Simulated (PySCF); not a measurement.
# Divinyl sulfide (C₄H₆S): electronic excitations at several levels of theory, part 2 of 2

PySCF 2.14.0. Atoms count from 0. The steps go on from the part before.

### 9 Excited states and response: CAM-B3LYP/def2-SVPD

What the job is given:

```
{"job": {"kind": "uv", "xc": "CAM-B3LYP", "basis": "def2-SVPD", "ip": true}, "charge": 0, "multiplicity": 1}
C     -2.598479     0.175065     0.491182
C     -1.331850    -0.208003     0.312300
S     -0.042450     0.886815    -0.144162
C      1.368489    -0.134017     0.045462
C      2.593297     0.203174    -0.365612
H     -2.912460     1.216976     0.386108
H     -3.362834    -0.562523     0.744123
H     -1.036713    -1.257655     0.418262
H      1.188223    -1.082323     0.563699
H      2.797584     1.144761    -0.882359
H      3.435260    -0.467770    -0.183303
```

Method: TDDFT CAM-B3LYP/def2-SVPD, vertical, gas phase, core orbitals frozen in the response.

The log of the run:

```text
coarse grid: 9688 points
cycle   1  E = -553.7604715969  dE =  5.320e-01  |g| = 2.869e-01  |ddm| = 5.350e+00
cycle   2  E = -553.7654303422  dE = -4.959e-03  |g| = 2.868e-01  |ddm| = 9.981e-01
cycle   3  E = -553.7852721952  dE = -1.984e-02  |g| = 5.540e-02  |ddm| = 4.998e-01
cycle   4  E = -553.7860980843  dE = -8.259e-04  |g| = 1.886e-02  |ddm| = 1.038e-01
cycle   5  E = -553.7862001854  dE = -1.021e-04  |g| = 3.178e-03  |ddm| = 4.242e-02
cycle   6  E = -553.7862036093  dE = -3.424e-06  |g| = 1.185e-03  |ddm| = 8.840e-03
final grid: 88816 points
cycle   7  E = -553.8561238697  dE = -1.811e-05  |g| = 3.071e-03  |ddm| = 6.447e-02
cycle   8  E = -553.8561243295  dE = -4.598e-07  |g| = 2.858e-03  |ddm| = 1.037e-02
cycle   9  E = -553.8561265099  dE = -2.180e-06  |g| = 2.067e-04  |ddm| = 4.567e-03
cycle  10  E = -553.8561265192  dE = -9.284e-09  |g| = 1.302e-04  |ddm| = 5.544e-04
cycle  11  E = -553.8561265234  dE = -4.240e-09  |g| = 3.761e-05  |ddm| = 2.538e-04
cycle  12  E = -553.8561265239  dE = -4.572e-10  |g| = 6.377e-06  |ddm| = 7.870e-05
converged SCF energy = -553.8561265239

Static polarisability (au): isotropic 76.117, principal 47.350 60.194 120.807

Singlet excitations
state   eV       nm        f      main configurations
  1   5.1759    239.5   0.00174   H->L+2 0.50, H->L+1 0.36
  2   5.4889    225.9   0.53352   H->L 0.97
  3   5.5629    222.9   0.00545   H->L+1 0.61, H->L+2 0.33
  4   5.9969    206.7   0.00446   H->L+3 0.85
  5   6.2369    198.8   0.00481   H->L+4 0.88, H->L+3 0.08
  6   6.8958    179.8   0.00806   H->L+6 0.49, H->L+8 0.34
  7   6.9987    177.2   0.00267   H->L+5 0.75, H->L+2 0.12
  8   7.1551    173.3   0.00334   H->L+7 0.88
  9   7.3274    169.2   0.04578   H->L+6 0.40, H->L+8 0.34, H-1->L+2 0.09
 10   7.4918    165.5   0.00006   H->L+9 0.85

Triplet excitations (Tamm-Dancoff, eV): 3.6549 3.7845 4.9729 5.8901
Vertical ionisation energy (delta-SCF) = 8.0914 eV
```

It took 39 s on 1 thread of Intel Xeon Platinum 8175M at 2.50GHz, shared host; peak memory 0.72 GiB.

In short: HOMO -7.31 eV, LUMO 0.89 eV; lowest singlet 5.18 eV.

### 10 TDDFT and polarisability: wB97X-D/def2-SVPD

The job, as its differences from that of step 9:

```diff
@@ -1,2 +1,2 @@
-{"job": {"kind": "uv", "xc": "CAM-B3LYP", "basis": "def2-SVPD", "ip": true}, "charge": 0, "multiplicity": 1}
+{"job": {"kind": "uv", "xc": "wB97X-D", "basis": "def2-SVPD", "ip": true}, "charge": 0, "multiplicity": 1}
 C     -2.598479     0.175065     0.491182
```

Level: TDDFT wB97X-D/def2-SVPD, vertical, gas phase, core orbitals frozen in the response.

The log of the run:

```text
coarse grid: 9688 points
cycle   1  E = -553.7937853041  dE =  5.511e-01  |g| = 2.819e-01  |ddm| = 4.937e+00
cycle   2  E = -553.8039458372  dE = -1.016e-02  |g| = 2.514e-01  |ddm| = 9.478e-01
cycle   3  E = -553.8191322773  dE = -1.519e-02  |g| = 4.674e-02  |ddm| = 4.884e-01
cycle   4  E = -553.8197954253  dE = -6.631e-04  |g| = 1.436e-02  |ddm| = 9.900e-02
cycle   5  E = -553.8198643001  dE = -6.887e-05  |g| = 2.169e-03  |ddm| = 3.710e-02
cycle   6  E = -553.8198671837  dE = -2.884e-06  |g| = 7.004e-04  |ddm| = 8.222e-03
final grid: 88816 points
cycle   7  E = -553.8841312550  dE = -5.885e-05  |g| = 3.455e-03  |ddm| = 1.134e-01
cycle   8  E = -553.8841330026  dE = -1.748e-06  |g| = 2.343e-03  |ddm| = 1.632e-02
cycle   9  E = -553.8841344177  dE = -1.415e-06  |g| = 3.854e-04  |ddm| = 5.035e-03
cycle  10  E = -553.8841344680  dE = -5.032e-08  |g| = 1.482e-04  |ddm| = 1.296e-03
cycle  11  E = -553.8841344747  dE = -6.664e-09  |g| = 6.653e-05  |ddm| = 3.745e-04
cycle  12  E = -553.8841344761  dE = -1.406e-09  |g| = 1.136e-05  |ddm| = 1.775e-04
cycle  13  E = -553.8841344762  dE = -1.107e-10  |g| = 5.804e-06  |ddm| = 5.938e-05
converged SCF energy = -553.8841344762

Static polarisability (au): isotropic 76.153, principal 47.929 59.959 120.573

Singlet excitations
state   eV       nm        f      main configurations
  1   5.2673    235.4   0.00187   H->L+2 0.52, H->L+1 0.36
  2   5.5155    224.8   0.54572   H->L 0.97
  3   5.6639    218.9   0.00472   H->L+1 0.61, H->L+2 0.34
  4   6.2631    198.0   0.00385   H->L+3 0.72, H->L+4 0.18
  5   6.5420    189.5   0.00636   H->L+4 0.74, H->L+3 0.19
  6   7.0057    177.0   0.00359   H->L+6 0.72, H->L+10 0.09
  7   7.2977    169.9   0.00450   H->L+5 0.78
  8   7.4233    167.0   0.00186   H->L+7 0.85
  9   7.6231    162.6   0.07695   H->L+8 0.37, H-1->L+2 0.20, H->L+6 0.15
 10   7.7842    159.3   0.00080   H-2->L 0.57, H->L+9 0.15, H-1->L 0.11

Triplet excitations (Tamm-Dancoff, eV): 3.7557 3.9170 5.1020 6.1711
Vertical ionisation energy (delta-SCF) = 8.0911 eV
```

It took 35 s on 1 thread of Intel Xeon Platinum 8175M at 2.50GHz, shared host; peak memory 0.76 GiB.

Key values: HOMO -7.86 eV, LUMO 1.53 eV; lowest singlet 5.27 eV.

### 11 TDDFT and polarisability: LC-wPBE/def2-SVPD

The job, as its differences from that of step 10:

```diff
@@ -1,2 +1,2 @@
-{"job": {"kind": "uv", "xc": "wB97X-D", "basis": "def2-SVPD", "ip": true}, "charge": 0, "multiplicity": 1}
+{"job": {"kind": "uv", "xc": "LC-wPBE", "basis": "def2-SVPD", "ip": true}, "charge": 0, "multiplicity": 1}
 C     -2.598479     0.175065     0.491182
```

Level: TDDFT LC-wPBE/def2-SVPD, vertical, gas phase, core orbitals frozen in the response.

The log of the run:

```text
coarse grid: 9688 points
cycle   1  E = -553.6055152556  dE =  6.265e-01  |g| = 2.974e-01  |ddm| = 5.097e+00
cycle   2  E = -553.6236623681  dE = -1.815e-02  |g| = 2.356e-01  |ddm| = 1.047e+00
cycle   3  E = -553.6366738517  dE = -1.301e-02  |g| = 4.769e-02  |ddm| = 4.824e-01
cycle   4  E = -553.6375142518  dE = -8.404e-04  |g| = 1.205e-02  |ddm| = 1.144e-01
cycle   5  E = -553.6375752070  dE = -6.096e-05  |g| = 3.029e-03  |ddm| = 4.300e-02
cycle   6  E = -553.6375815620  dE = -6.355e-06  |g| = 1.406e-03  |ddm| = 1.298e-02
final grid: 88816 points
cycle   7  E = -553.7143374939  dE = -1.924e-05  |g| = 3.800e-03  |ddm| = 7.892e-02
cycle   8  E = -553.7143394605  dE = -1.967e-06  |g| = 2.630e-03  |ddm| = 1.448e-02
cycle   9  E = -553.7143412340  dE = -1.773e-06  |g| = 1.814e-04  |ddm| = 5.042e-03
cycle  10  E = -553.7143412710  dE = -3.700e-08  |g| = 9.355e-05  |ddm| = 8.132e-04
cycle  11  E = -553.7143412747  dE = -3.759e-09  |g| = 4.099e-05  |ddm| = 2.972e-04
cycle  12  E = -553.7143412756  dE = -9.252e-10  |g| = 1.147e-05  |ddm| = 1.341e-04
converged SCF energy = -553.7143412756

Static polarisability (au): isotropic 73.756, principal 46.416 58.436 116.417

Singlet excitations
state   eV       nm        f      main configurations
  1   5.4921    225.8   0.00129   H->L+2 0.39, H->L+1 0.30, H->L+6 0.10
  2   5.8472    212.0   0.62242   H->L 0.95
  3   5.9753    207.5   0.00537   H->L+1 0.65, H->L+2 0.24
  4   6.6453    186.6   0.00306   H->L+4 0.52, H->L+3 0.32
  5   6.9435    178.6   0.00990   H->L+3 0.54, H->L+4 0.35
  6   7.3084    169.6   0.00576   H->L+8 0.34, H->L+7 0.27, H->L+10 0.20
  7   7.6838    161.4   0.00468   H->L+5 0.57, H->L+2 0.20
  8   7.8019    158.9   0.00207   H->L+6 0.54, H->L+5 0.23
  9   8.0405    154.2   0.08609   H->L+7 0.42, H-1->L+2 0.14, H-1->L+1 0.13
 10   8.0669    153.7   0.00096   H-2->L 0.58, H-4->L+1 0.14, H-1->L 0.12

Triplet excitations (Tamm-Dancoff, eV): 3.6197 3.7584 5.1916 6.4074
Vertical ionisation energy (delta-SCF) = 8.2163 eV
```

It took 59 s on 1 thread of Intel Xeon Platinum 8175M at 2.50GHz, shared host; peak memory 0.59 GiB.

In short: HOMO -8.59 eV, LUMO 2.02 eV; lowest singlet 5.49 eV.

### 12 TDDFT and polarisability: PBE0/6-31G*

The job, as its differences from that of step 11:

```diff
@@ -1,2 +1,2 @@
-{"job": {"kind": "uv", "xc": "LC-wPBE", "basis": "def2-SVPD", "ip": true}, "charge": 0, "multiplicity": 1}
+{"job": {"kind": "uv", "xc": "PBE0", "basis": "6-31G*"}, "charge": 0, "multiplicity": 1}
 C     -2.598479     0.175065     0.491182
```

Method: TDDFT PBE0/6-31G*, vertical, gas phase, core orbitals frozen in the response.

The log of the run:

```text
coarse grid: 9688 points
cycle   1  E = -553.8310170509  dE =  4.952e-01  |g| = 3.506e-01  |ddm| = 3.178e+00
cycle   2  E = -553.8195268325  dE =  1.149e-02  |g| = 4.085e-01  |ddm| = 6.984e-01
cycle   3  E = -553.8619210483  dE = -4.239e-02  |g| = 1.022e-01  |ddm| = 4.317e-01
cycle   4  E = -553.8649068116  dE = -2.986e-03  |g| = 1.765e-02  |ddm| = 1.189e-01
cycle   5  E = -553.8649733774  dE = -6.657e-05  |g| = 7.373e-03  |ddm| = 2.369e-02
cycle   6  E = -553.8649908162  dE = -1.744e-05  |g| = 9.379e-04  |ddm| = 1.207e-02
cycle   7  E = -553.8649910466  dE = -2.303e-07  |g| = 1.484e-04  |ddm| = 1.124e-03
final grid: 88816 points
cycle   8  E = -553.8114148138  dE = -1.124e-05  |g| = 8.294e-03  |ddm| = 2.049e-02
cycle   9  E = -553.8114059768  dE =  8.837e-06  |g| = 9.962e-03  |ddm| = 1.963e-02
cycle  10  E = -553.8114344517  dE = -2.847e-05  |g| = 6.142e-04  |ddm| = 1.156e-02
cycle  11  E = -553.8114345565  dE = -1.048e-07  |g| = 2.508e-04  |ddm| = 9.788e-04
cycle  12  E = -553.8114345724  dE = -1.586e-08  |g| = 6.482e-05  |ddm| = 2.790e-04
cycle  13  E = -553.8114345735  dE = -1.153e-09  |g| = 8.413e-06  |ddm| = 8.161e-05
cycle  14  E = -553.8114345735  dE = -1.910e-11  |g| = 1.878e-06  |ddm| = 1.208e-05
converged SCF energy = -553.8114345735

Static polarisability (au): isotropic 62.027, principal 25.939 50.379 109.762

Singlet excitations
state   eV       nm        f      main configurations
  1   5.2986    234.0   0.00089   H->L+2 0.53, H->L+1 0.45
  2   5.5000    225.4   0.45026   H->L 0.96
  3   5.9384    208.8   0.00680   H->L+1 0.49, H->L+2 0.45
  4   6.7149    184.6   0.00188   H->L+3 0.98
  5   7.6057    163.0   0.11937   H-1->L+1 0.55, H-1->L+2 0.34
  6   7.7837    159.3   0.00015   H-2->L 0.63, H-1->L 0.30
  7   7.9154    156.6   0.00748   H->L+4 0.87
  8   8.0243    154.5   0.00220   H-1->L 0.59, H-2->L 0.32
  9   8.1190    152.7   0.14105   H-1->L+2 0.52, H-1->L+1 0.31, H-2->L+1 0.09
 10   8.3454    148.6   0.00214   H-2->L+1 0.67, H-4->L 0.11

Triplet excitations (Tamm-Dancoff, eV): 3.6281 3.9100 5.0379 6.0684
```

Run time: 10 s. Hardware: 1 thread of Intel Xeon Platinum 8175M at 2.50GHz, shared host; peak memory 0.46 GiB.

In short: HOMO -5.86 eV, LUMO 0.23 eV; lowest singlet 5.30 eV.

### 13 Excited states and response: PBE0/def2-SVP

The job, as its differences from that of step 12:

```diff
@@ -1,2 +1,2 @@
-{"job": {"kind": "uv", "xc": "PBE0", "basis": "6-31G*"}, "charge": 0, "multiplicity": 1}
+{"job": {"kind": "uv", "xc": "PBE0", "basis": "def2-SVP"}, "charge": 0, "multiplicity": 1}
 C     -2.598479     0.175065     0.491182
```

With the program's defaults for keys left out, this is: TDDFT PBE0/def2-SVP, vertical, gas phase, core orbitals frozen in the response.

The log of the run:

```text
coarse grid: 9688 points
cycle   1  E = -553.5112432994  dE =  4.443e-01  |g| = 3.165e-01  |ddm| = 3.462e+00
cycle   2  E = -553.4960449066  dE =  1.520e-02  |g| = 3.975e-01  |ddm| = 6.802e-01
cycle   3  E = -553.5370759714  dE = -4.103e-02  |g| = 9.056e-02  |ddm| = 4.490e-01
cycle   4  E = -553.5393691328  dE = -2.293e-03  |g| = 1.894e-02  |ddm| = 1.167e-01
cycle   5  E = -553.5394497943  dE = -8.066e-05  |g| = 7.379e-03  |ddm| = 2.519e-02
cycle   6  E = -553.5394665025  dE = -1.671e-05  |g| = 8.659e-04  |ddm| = 1.237e-02
cycle   7  E = -553.5394666975  dE = -1.949e-07  |g| = 1.410e-04  |ddm| = 1.084e-03
final grid: 88816 points
cycle   8  E = -553.5998720659  dE = -1.288e-05  |g| = 7.701e-03  |ddm| = 2.632e-02
cycle   9  E = -553.5998636680  dE =  8.398e-06  |g| = 9.360e-03  |ddm| = 1.850e-02
cycle  10  E = -553.5998885526  dE = -2.488e-05  |g| = 5.729e-04  |ddm| = 1.128e-02
cycle  11  E = -553.5998886442  dE = -9.165e-08  |g| = 2.266e-04  |ddm| = 9.912e-04
cycle  12  E = -553.5998886569  dE = -1.266e-08  |g| = 6.546e-05  |ddm| = 2.848e-04
cycle  13  E = -553.5998886580  dE = -1.157e-09  |g| = 7.524e-06  |ddm| = 8.208e-05
cycle  14  E = -553.5998886580  dE = -1.205e-11  |g| = 1.845e-06  |ddm| = 1.152e-05
converged SCF energy = -553.5998886580

Static polarisability (au): isotropic 64.163, principal 28.633 50.044 113.812

Singlet excitations
state   eV       nm        f      main configurations
  1   5.3791    230.5   0.46937   H->L 0.96
  2   5.4646    226.9   0.00204   H->L+1 0.62, H->L+2 0.36
  3   5.9649    207.9   0.00352   H->L+2 0.62, H->L+1 0.33
  4   6.4196    193.1   0.00363   H->L+3 0.98
  5   7.6116    162.9   0.00040   H-2->L 0.76, H-1->L 0.18
  6   7.6878    161.3   0.18114   H-1->L+1 0.67, H-1->L+2 0.14, H->L+6 0.12
  7   7.7977    159.0   0.00151   H->L+4 0.88
  8   7.9367    156.2   0.00451   H-1->L 0.72, H-2->L 0.17
  9   8.0094    154.8   0.00010   H->L+5 0.78, H-1->L+3 0.17
 10   8.0389    154.2   0.07322   H->L+6 0.58, H-1->L+1 0.22

Triplet excitations (Tamm-Dancoff, eV): 3.5806 3.8693 5.2927 5.9762
```

Run time: 10 s. Hardware: 1 thread of Intel Xeon Platinum 8175M at 2.50GHz, shared host; peak memory 0.51 GiB.

This run: HOMO -6.02 eV, LUMO -0.05 eV; lowest singlet 5.38 eV.

### 14 Ultraviolet spectrum: PBE0/def2-TZVP

The job, as its differences from that of step 13:

```diff
@@ -1,2 +1,2 @@
-{"job": {"kind": "uv", "xc": "PBE0", "basis": "def2-SVP"}, "charge": 0, "multiplicity": 1}
+{"job": {"kind": "uv", "xc": "PBE0", "basis": "def2-TZVP"}, "charge": 0, "multiplicity": 1}
 C     -2.598479     0.175065     0.491182
```

Level: TDDFT PBE0/def2-TZVP, vertical, gas phase, core orbitals frozen in the response.

The log of the run:

```text
coarse grid: 9688 points
cycle   1  E = -553.8829511129  dE =  4.732e-01  |g| = 3.599e-01  |ddm| = 2.503e+00
cycle   2  E = -553.8687035845  dE =  1.425e-02  |g| = 4.260e-01  |ddm| = 5.500e-01
cycle   3  E = -553.9133887998  dE = -4.469e-02  |g| = 9.877e-02  |ddm| = 3.340e-01
cycle   4  E = -553.9159653946  dE = -2.577e-03  |g| = 3.056e-02  |ddm| = 1.002e-01
cycle   5  E = -553.9161857335  dE = -2.203e-04  |g| = 8.504e-03  |ddm| = 2.255e-02
cycle   6  E = -553.9162057798  dE = -2.005e-05  |g| = 1.626e-03  |ddm| = 9.504e-03
cycle   7  E = -553.9162063238  dE = -5.441e-07  |g| = 1.901e-04  |ddm| = 1.372e-03
final grid: 88816 points
cycle   8  E = -553.9087559098  dE = -3.269e-05  |g| = 9.093e-03  |ddm| = 6.082e-02
cycle   9  E = -553.9087439484  dE =  1.196e-05  |g| = 1.101e-02  |ddm| = 1.448e-02
cycle  10  E = -553.9087741428  dE = -3.019e-05  |g| = 7.989e-04  |ddm| = 8.970e-03
cycle  11  E = -553.9087743143  dE = -1.715e-07  |g| = 3.776e-04  |ddm| = 1.113e-03
cycle  12  E = -553.9087743484  dE = -3.408e-08  |g| = 1.153e-04  |ddm| = 3.204e-04
cycle  13  E = -553.9087743518  dE = -3.406e-09  |g| = 2.286e-05  |ddm| = 1.024e-04
cycle  14  E = -553.9087743519  dE = -1.166e-10  |g| = 2.785e-06  |ddm| = 1.937e-05
converged SCF energy = -553.9087743519

Static polarisability (au): isotropic 73.462, principal 41.035 57.013 122.337

Singlet excitations
state   eV       nm        f      main configurations
  1   5.0507    245.5   0.00200   H->L+1 0.54, H->L+2 0.45
  2   5.1987    238.5   0.46640   H->L 0.96
  3   5.4620    227.0   0.00386   H->L+2 0.54, H->L+1 0.43
  4   6.1906    200.3   0.00321   H->L+3 0.98
  5   7.1043    174.5   0.00582   H->L+4 0.91
  6   7.2997    169.8   0.16299   H-1->L+1 0.64, H-1->L+2 0.18, H->L+6 0.11
  7   7.4443    166.5   0.00027   H-2->L 0.58, H-1->L 0.33
  8   7.6162    162.8   0.10495   H->L+6 0.47, H-1->L+1 0.27, H-1->L+2 0.17
  9   7.6220    162.7   0.00517   H->L+5 0.80
 10   7.6893    161.2   0.00119   H-1->L 0.53, H-2->L 0.37

Triplet excitations (Tamm-Dancoff, eV): 3.5263 3.7170 4.8567 5.7724
```

Wall time 27 s (1 thread of Intel Xeon Platinum 8175M at 2.50GHz, shared host); peak memory 0.79 GiB.

This run: HOMO -6.08 eV, LUMO -0.23 eV; lowest singlet 5.05 eV.

### 15 Side by side: electronic excitations

Excitations and ground-state properties, with basis size and wall time:

| run | lowest singlet (eV) | brightest (eV) | f | gap (eV) | α (Å³) | μ (D) | functions | time |
| --- | --- | --- | --- | --- | --- | --- | --- | --- |
| HF/def2-SVPD | 5.64 | 6.29 | 0.749 | 10.94 | 10.98 | 1.30 | 155 | 7.9 s |
| LDA/def2-SVPD | 4.60 | 4.65 | 0.348 | 3.85 | 11.90 | 1.04 | 155 | 60 s |
| PBE/def2-SVPD | 4.64 | 4.69 | 0.346 | 3.92 | 11.75 | 1.03 | 155 | 99 s |
| B3LYP/def2-SVPD | 4.94 | 5.09 | 0.431 | 5.45 | 11.51 | 1.07 | 155 | 36 s |
| PBE0/def2-SVPD | 5.08 | 5.23 | 0.460 | 5.87 | 11.38 | 1.12 | 155 | 33 s |
| BHandHLYP/def2-SVPD | 5.27 | 5.66 | 0.580 | 7.82 | 11.18 | 1.16 | 155 | 34 s |
| CAM-B3LYP/def2-SVPD | 5.18 | 5.49 | 0.534 | 8.20 | 11.28 | 1.14 | 155 | 39 s |
| wB97X-D/def2-SVPD | 5.27 | 5.52 | 0.546 | 9.39 | 11.28 | 1.17 | 155 | 35 s |
| LC-wPBE/def2-SVPD | 5.49 | 5.85 | 0.622 | 10.61 | 10.93 | 1.23 | 155 | 59 s |
| PBE0/6-31G* | 5.30 | 5.50 | 0.450 | 6.09 | 9.19 | 1.23 | 86 | 10 s |
| PBE0/def2-SVP | 5.38 | 5.38 | 0.469 | 5.97 | 9.51 | 1.12 | 104 | 10 s |
| PBE0/def2-TZVP | 5.05 | 5.20 | 0.466 | 5.85 | 10.89 | 1.10 | 197 | 27 s |

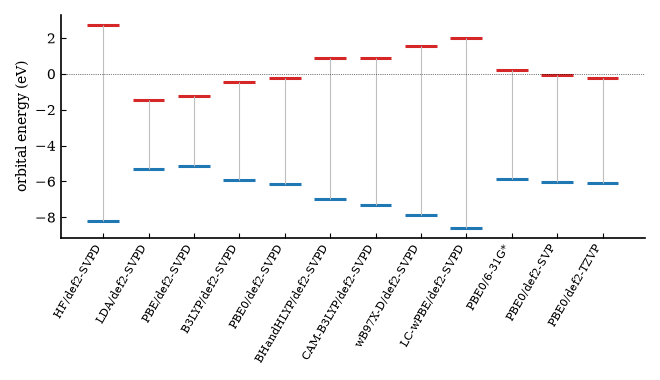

HOMO (blue) and LUMO (red) run by run.

Measured dipole: 1.20 D (gas; NIST CCCBDB Release 22 (SRD 101), experimental dipoles).

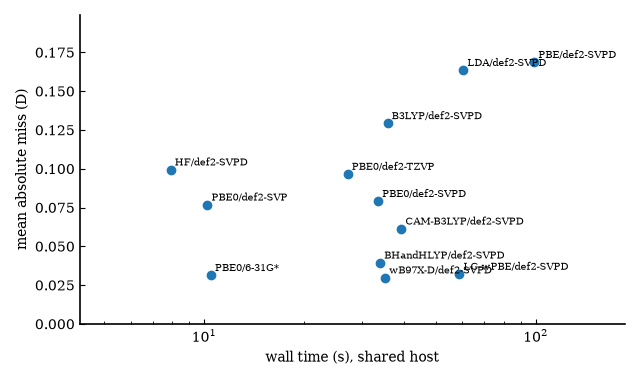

Cost against miss for the measured dipole.

### 16 Summary of results

What follows sums up all 2 parts.

```
                                quantity                        value
                             point group                           C2
    rotational constants (main isotopes)        19.04, 1.99, 1.81 GHz
           lowest singlet (HF/def2-SVPD)  5.64 eV (220 nm), f = 0.001
brightest single state of those computed  state 3, 6.29 eV, f = 0.749
                          lowest triplet                      3.29 eV
             range of the lowest singlet              4.60 to 5.64 eV
```

Single values in the summary come from the first run of each kind that ended normally (HF/def2-SVPD), which need not be the best level. The start was shaken at random, so part of the energy gained undoes that. The optimisation took 7 steps and gained 1.011 eV; among the close pairs (by a distance rule), C0–H5 changed most, from 1.195 to 1.093 Å. No frequency check was run at this level, so the end point may be a saddle. The first singlet state (HOMO→LUMO+1 0.42, HOMO→LUMO+9 0.16) lies at 5.64 eV and is dark; of the 10 states computed, the strongest absorption comes from state 3 at 6.29 eV. The lowest triplet lies 2.35 eV below the lowest singlet (triplets in Tamm-Dancoff, singlets in full TDDFT). The dipole moment, 1.30 D, compares with 1.20 D measured (one conformer here). The lowest singlet runs from 4.60 eV (LDA/def2-SVPD) to 5.64 eV (HF/def2-SVPD), while the orbital gap spans 3.85 to 10.94 eV. The lowest state need not be the same one in every run. The runs solved for a few states only, so the brightest column depends on that window. For the measured dipole, wB97X-D/def2-SVPD misses least (0.03 D, 35 s) and PBE/def2-SVPD most (0.17 D, 99 s); the quickest, HF/def2-SVPD, misses by 0.10 D in 7.9 s. One molecule ranks no method: errors cancel, and vibration and temperature are missing from all runs.
